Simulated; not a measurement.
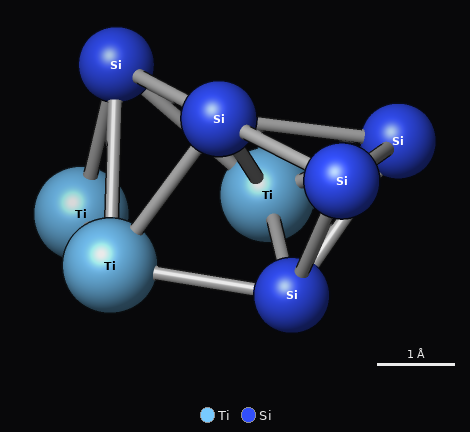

The structure (ball-and-stick view, seen at a tilt). Sticks mark near contacts. Bond lengths as drawn: Si–Si 2.31 to 2.50 Å, Si–Ti 2.44 to 2.73 Å and Ti–Ti 2.23 Å.

**Single-point calculation, with input and output: Ti3Si5 (charge −1)**

The run: single-point calculation of Ti3Si5, charge −1, multiplicity 2. Method and program: UKS r2SCAN-D4/def2-TZVP.

The geometry comes from this level: PBE-D4/def2-SVP.

### Input
```yaml
crystal:
  periodic: [false, false, false]
  atoms:
    - {symbol: Ti, position_ang: [-0.336516, 1.835137, 0.219079]}
    - {symbol: Ti, position_ang: [-0.475780, 2.057322, -1.991762]}
    - {symbol: Ti, position_ang: [-0.887104, -0.332782, -1.206363]}
    - {symbol: Si, position_ang: [0.499315, -1.547953, 2.417925]}
    - {symbol: Si, position_ang: [-1.250066, -0.258563, 1.277803]}
    - {symbol: Si, position_ang: [1.162972, -0.275028, 0.543492]}
    - {symbol: Si, position_ang: [-0.262458, -2.284171, 0.198178]}
    - {symbol: Si, position_ang: [1.549626, 0.806037, -1.458352]}
basis:
  gaussian: {orbitals: def2-TZVP, initial_orbitals: start.molden}
total_charge: -1
magnetization: {spin_polarized: true, initial_magnetization: 1}
hamiltonian: {xc: r2scan, dispersion: d4}
scf: {omitted_lower_state_checks: [starts]}
output: {orbitals: {seedname: orbitals}}
```

Hardware: 4 threads of Arm Neoverse V1, 23 GiB of memory available, shared host.

Command:
```bash
dft run in.yaml --threads 4 --pin off --events-out ev --progress --plain --max-ram 6963MiB
```

### Output
```
Functional definition: r2SCAN
  name "r2SCAN"
  cite "Furness, Kaplan, Ning, Perdew & Sun, J. Phys. Chem. Lett. 11, 8208 (2020) doi:10.1021/acs.jpclett.0c02405"
  cite "Furness, Kaplan, Ning, Perdew & Sun, J. Phys. Chem. Lett. 11, 9248 (2020) doi:10.1021/acs.jpclett.0c03077"
  parent r2scan
  parameter k0 = 0.174
  parameter k1 = 0.065
  parameter a1 = 4.9479
  exchange = r2scan_x(k0 = k0, k1 = k1, a1 = a1)
  correlation = r2scan_c
these checks for a lower state are left out or cut short: starts
2499 factors; their error is unknown
mean field evaluation 1: about -108728.2802 eV, gradient 8.2e0 eV
mean field evaluation 2: about -108728.4958 eV, gradient 5.0e-1 eV
mean field evaluation 4: about -108728.4748 eV, gradient 1.6e-1 eV
mean field evaluation 8: about -108728.4765 eV, gradient 9.4e-3 eV
mean field evaluation 16: about -108728.4765 eV, gradient 3.0e-5 eV
mean field -108728.47651599 eV, -3995.6978131541 hartree, gradient 2.7e-6 eV, S^2 1.718259; 0 other end points of the search recorded, 0 dependent functions left out
reference -108728.47654182 eV, -3995.6978141033 hartree; 69, 68 occupied and 251, 252 virtual orbitals, 2499 factors
Total energy: -108728.59999569 eV, -3995.7023509497 hartree
Checks for a lower state left out: starts
```

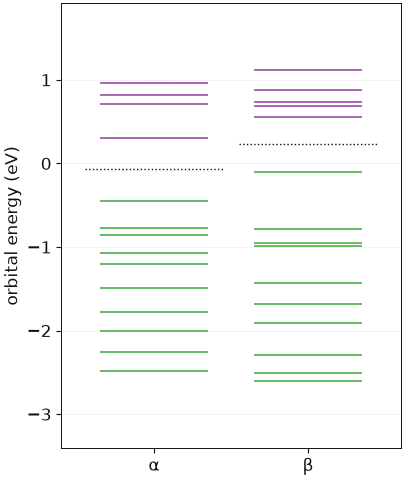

Orbital energies near the frontier for α and β spins; the dotted line parts filled from empty levels, and levels within 0.02 eV of each other stand side by side. α: highest filled −0.45 eV, lowest empty 0.30 eV, 0.75 eV apart; β: highest filled −0.10 eV, lowest empty 0.56 eV, 0.66 eV apart.

### Key numbers

| quantity | value |
| --- | --- |
| outcome | converged |
| total energy | −108728.6000 eV |
| mean-field energy | −108728.4765 eV |
| dispersion energy | −0.1235 eV |
| ⟨S²⟩ | 1.718 |
| SCF solution under orbital rotations | stable |
| HOMO (either spin) | −0.10 eV |
| LUMO (either spin) | 0.30 eV |
| wall time | 3.3 min (CPU time 13 min) |
| peak memory | 2.3 GiB |

### Notes

⟨S²⟩ is 1.72 against 0.75 for a pure state: the solution is spin-contaminated.
